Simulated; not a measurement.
Single-point calculation of WS2 (charge −0.2)

WS2 (3 atoms in the cell, total charge −0.2), computed with DFT PBE, scalar-relativistic, plane waves, PAW, no spin polarisation.

The structure derives from an entry of the Crystallography Open Database. Figures and captions count atoms from 1; the log counts them from 0 in places.

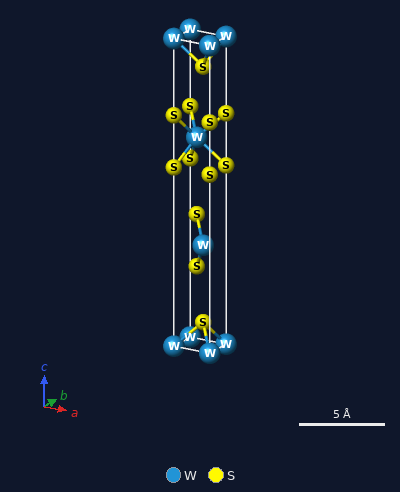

Fig. 1: The structure as given in the input (ball-and-stick view of the cell 3 times as large as that of the calculation, set on its symmetry axes, seen slightly off an axis). Near neighbours in the crystal (not all of them lie inside the picture): W has 6 S at 2.39 to 2.42 Å; S has 3 W at 2.39 to 2.42 Å.

## Input file
```yaml
crystal:
  lattice:
    - [-1.579, 2.7349082252, 0.0]
    - [-3.158, 0.0, 0.0]
    - [-1.579, 0.9116360751, 6.1633333333]
  atoms:
    - { symbol: W, position: [0.0, 0.0, 0.0] }
    - { symbol: S, position: [0.7503, 0.7503, 0.7491] }
    - { symbol: S, position: [0.581, 0.581, 0.257] }
total_charge: -0.2
basis:
  ecutwfc: 500
  fft_grid_basis: typed
kpoints:
  mp_grid: { grid: [12, 12, 10] }
hamiltonian:
  xc: pbe
  pseudopotentials: { kind: paw }
scf:
  occupations: { method: gaussian, width: 0.05 }
output:
  forces: true
  stress: true
  eigenvalues: true
  bader: true
  write_density: true
  volumetric_format: npy
```

Command:
```bash
dft run input.yaml --threads 2 --pin off --max-ram 4096MiB --backend cpu --events-out ev --progress --plain --runs-dir out
```

## What the program printed
```
Warning: crystal.symmetry: narrowed to the stabiliser of the k-point mesh — unitary ops 6 → 2; excluded 4 operations that carry a point of the 12×12×10 mesh (shift [0, 0, 0]) off the mesh (the run samples exactly the mesh kpoints.mp_grid names, as under crystal.symmetry.detect: false, and its converged state has the mesh's symmetry, not the crystal's; ε∞, the Born charges and the force constants of a linear response (`dielectric:` by the response, `phonons.method: dfpt`) are averaged over those of the crystal's operations that the state keeps within a tolerance, where `mesh_tensors`, `unaveraged_element` or `gamma_mean_max_change_ev_ang2` stands beside them; a row that `dielectric.field_direction` solves alone is averaged likewise, with nothing beside; a Γ-centred mesh of equal divisions is mapped onto itself by every operation and keeps the whole group, as does a half-shifted one under kpoints.further_shifts: images)
Engine: dft, x86_64-unknown-linux-gnu
Pseudopotentials: kind: paw
Pseudopotential: W, paw, valence charge 14, recommended cutoff 420 eV (normal), W.paw
Pseudopotential: S, paw, valence charge 6, recommended cutoff 420 eV (normal), S.paw
Functional definition: PBE
  parameter kappa = 0.804
  parameter beta = 0.06672455060314922
  exchange = pbe_x(kappa = kappa, mu = beta*pi^2/3)
  correlation = pbe_c(beta = beta)
Crystal: 3 atoms, lattice volume = 53.232 Å³
Basis set: ecut = 500 eV, 1349 PW (Γ), exchange–correlation on 48×48×96 points (8 copies of the dense FFT grid, shifted against one another)
Bands: 18, of which v1, the nominal top of the filled ones, is band 13 counted from 1 (12 counted from 0)
Symmetry: 2 space group operations
k-points: 398 of 1440 (time reversal used)
Non-local potential: W, projectors of the file, l = 0: 3, l = 1: 2, l = 2: 2, l = 3: 1
Non-local potential: S, projectors of the file, l = 0: 2, l = 1: 2, l = 2: 2
PAW form: soft (Blöchl's): semilocal exchange-correlation on the pseudo side does not see the compensation charge
PAW one-centre angular grid: W, 590 points (default); XC on 64 Gauss nodes
PAW one-centre angular grid: S, 110 points (default); XC on 64 Gauss nodes
Initial density: superposition of atomic densities (neutral atoms scaled as one to the charged cell's electrons: chi_scale 0, normalization atom), corrected by the library's trained network
Initial wavefunctions: pseudopotential atomic-orbital guess
Functional: x = pbe(κ = 0.804, μ = 0.2195149727645171), c = pbe(β = 0.06672455060314922)
SCF iter   1: F=—  HF=-12188.882777 eV  |F-HF|=—  |Δ(HF+E_count)|=         —  Δρ=1.89e-2  dr2=7.13e-1  ethr=1.77e-3  ⟨swp⟩=5.9  Hψ=40528  notcnv=0
preconditioner: auto → LDOS  [metal: Δε(μ)=0.008 eV  Ē_g=9.637 eV  σ=0.050 eV  W_gap=0.09  n_scr=16 (ndim 8)  ℏωp=21.7 eV  f_vac=0.015  D(μ)=0.69/eV (n_scr^D=2)  β→1.0]
SCF iter   2: F=—  HF=-12188.863930 eV  |F-HF|=—  |Δ(HF+E_count)|=   1.88e-2  Δρ=1.89e-2  dr2=5.89e-1  ethr=1.77e-3  ⟨swp⟩=3.6  Hψ=16268  notcnv=0  defer=312
SCF iter   3: F=—  HF=-12188.769837 eV  |F-HF|=—  |Δ(HF+E_count)|=   9.41e-2  Δρ=1.17e-3  dr2=9.87e-4  ethr=1.77e-3  ⟨swp⟩=2.5  Hψ=10716  notcnv=0  defer=312
SCF iter   4: F=—  HF=-12188.770315 eV  |F-HF|=—  |Δ(HF+E_count)|=   4.78e-4  Δρ=3.98e-4  dr2=1.79e-4  ethr=3.77e-6  ⟨swp⟩=2.5  Hψ=13392  notcnv=0  defer=304
SCF iter   5: F=—  HF=-12188.770308 eV  |F-HF|=—  |Δ(HF+E_count)|=   7.01e-6  Δρ=1.20e-4  dr2=1.09e-5  ethr=6.84e-7  ⟨swp⟩=2.0  Hψ=10314  notcnv=0  defer=304
SCF iter   6: F=—  HF=-12188.770330 eV  |F-HF|=—  |Δ(HF+E_count)|=   2.16e-5  Δρ=3.17e-5  dr2=6.24e-7  ethr=4.16e-8  ⟨swp⟩=2.0  Hψ=10097  notcnv=0  defer=304
SCF iter   7: F=-12188.770330 eV  HF=-12188.770330 eV  |F-HF|=2.96e-9  |Δ(HF+E_count)|=   5.25e-7  Δρ=9.13e-6  dr2=5.91e-8  ethr=3.82e-10  ⟨swp⟩=11.2  Hψ=38419  notcnv=0
SCF 1 converged in 7 iterations: F = -12188.770330 eV  dr2 = 5.91e-8
  greatest PAW one-centre occupation: 1.000 electrons in one spin orbital (limit 2), on the W atom at site 0 (counted from 0), in its partial waves of l = 0
SCF converged after 7 iterations
Free energy (F): -12188.770330 eV
Harris-Foulkes:  -12188.770330 eV  (|F-HF|=2.96e-9)
Internal energy: -12188.769296 eV  (E = F + TS)
E sigma→0 (E₀):  -12188.769813 eV
Entropy (-TS):   -0.001034 eV (-0.345 meV/atom)
Fermi energy:    13.103130 eV
--- Per-component energies (eV) ---
  E_band       = -182.895663
  E_kinetic    = 672.186398
  E_local      = -1758.727182  (includes V_loc(G=0)·N_el)
  E_nonlocal   = 58.107299
  E_hartree    = 699.954828
  E_xc         = -465.040703
  E_vxc        = -418.816951  (∫ρ·V_xc dr)
  E_paw        = -9763.570431  (= ΣΔE_a)
  E_vpaw       = -135.553197  (= ΣTr[D̂ρ^β])
  E_aug_tail   = -0.000048  (compensation charges beyond the density's cutoff)
  E_ewald      = -1631.679458
  E_smearing   = -0.001034  (= −TS)
  E_closure    = 0.000000  (closes the sum)
  E_deformation_potential = -3.565733  (in the stress; not in F)
  Σ components = -12188.770330   (vs F -12188.770330, Δ=0.00e0)
--- Forces (eV/Å), atoms counted from 1 ---
  atom   1  W      0.00077230    -0.00044589     0.52612494
  atom   2  S      0.00014706    -0.00008490    -0.68817318
  atom   3  S     -0.00092401     0.00053348     0.16197284
  max |Σ_I F_I| component: 7.54e-5 eV/Å
--- Stress (GPa, compression-positive) ---
        3.454022      -0.001914       0.003764
       -0.001914       3.451812      -0.002173
        0.003767      -0.002175       6.217871
  P = ⅓ Tr σ = 4.3746 GPa (43.746 kbar)
--- Band table (eV; the first three rows and the last of 398) ---
  k-point 0: bands = ["-62.6646", "-26.9937", "-26.8011", "-26.8005", "-3.9353", "-1.9418", "4.0703", "8.2468", "8.2469", "9.4849", "9.4851", "10.1628", "10.5619", "13.9632", "13.9633", "14.3063", "14.3063", "16.4371"]
  k-point 1: bands = ["-62.6646", "-26.9938", "-26.8011", "-26.8005", "-3.9172", "-1.9811", "4.1514", "8.2453", "8.2453", "9.4882", "9.4884", "9.7299", "10.9137", "13.9708", "13.9708", "14.2942", "14.2942", "16.4597"]
  k-point 2: bands = ["-62.6646", "-26.9938", "-26.8011", "-26.8005", "-3.8670", "-2.0854", "4.3763", "8.2411", "8.2412", "9.1137", "9.4967", "9.4969", "11.3025", "13.9917", "13.9918", "14.2612", "14.2612", "16.5169"]
  k-point 397: bands = ["-62.6455", "-27.1665", "-26.9248", "-26.8874", "-1.6658", "-1.3124", "4.3814", "5.8520", "6.4445", "7.6031", "9.1635", "9.9233", "10.0471", "14.1477", "14.4083", "15.3833", "15.6482", "16.1243"]
--- Bader charges: 3 sites ---
  site symbol  charge [e]  shift [e]
     0      W      1.2949     0.0051
     1      S     -0.7518     0.0026
     2      S     -0.7430     0.0025
  estimated error of the sums over rays = 4.6e-4 e
```

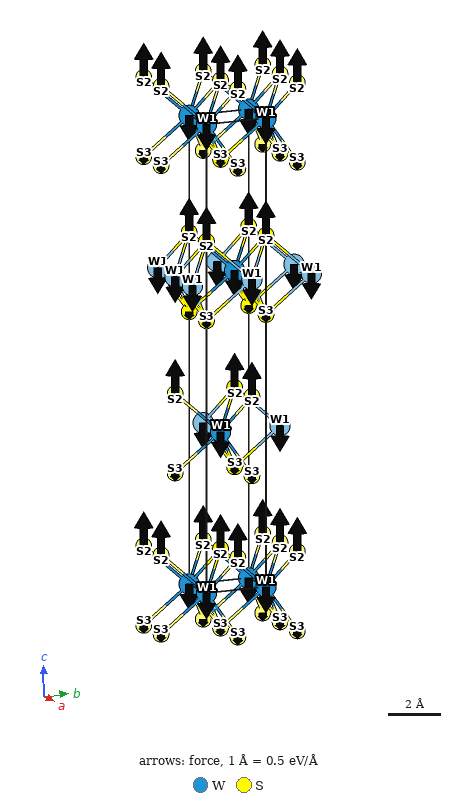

Fig. 2: Forces on the atoms as black arrows (ball-and-stick view of the cell 3 times as large as that of the calculation, set on its symmetry axes, seen slightly off an axis; neighbours outside the cell are drawn fainter; atoms are numbered from 1 in the order of the input). The largest act on S2 (0.69 eV/Å); W1 (0.53 eV/Å). The geometry is not a stationary point of this energy.

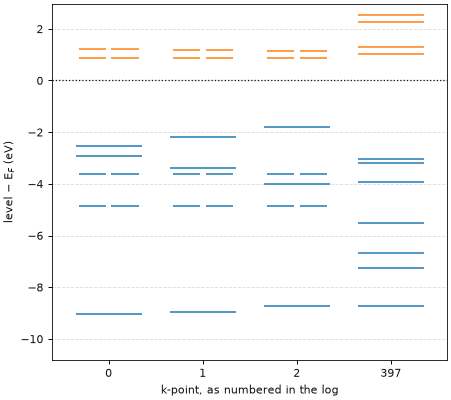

Fig. 3: Kohn–Sham levels near the Fermi level (dotted) at the few k-points that the log prints; levels within 0.02 eV of each other stand side by side. The system is metallic on the full mesh.

## Summary

- outcome: converged
- space group (tolerance 0.01 Å): R3m (160)
- electrons treated: 26.200
- free energy: −12188.7703 eV
- Fermi energy: 13.103 eV
- gap on the k-point mesh: none (metallic)
- pressure: 4.37 GPa
- largest force (length of the vector): 0.688 eV/Å
- hardware: 2 threads of AMD EPYC (Zen 5), 64 GiB of memory available, shared host
- wall time: 15 s (CPU time 29 s)
- peak memory: 0.78 GiB

## Remarks

Warnings of the run: the k-point mesh lowers the symmetry that the run can use. Spin–orbit coupling is left out, which matters for W.
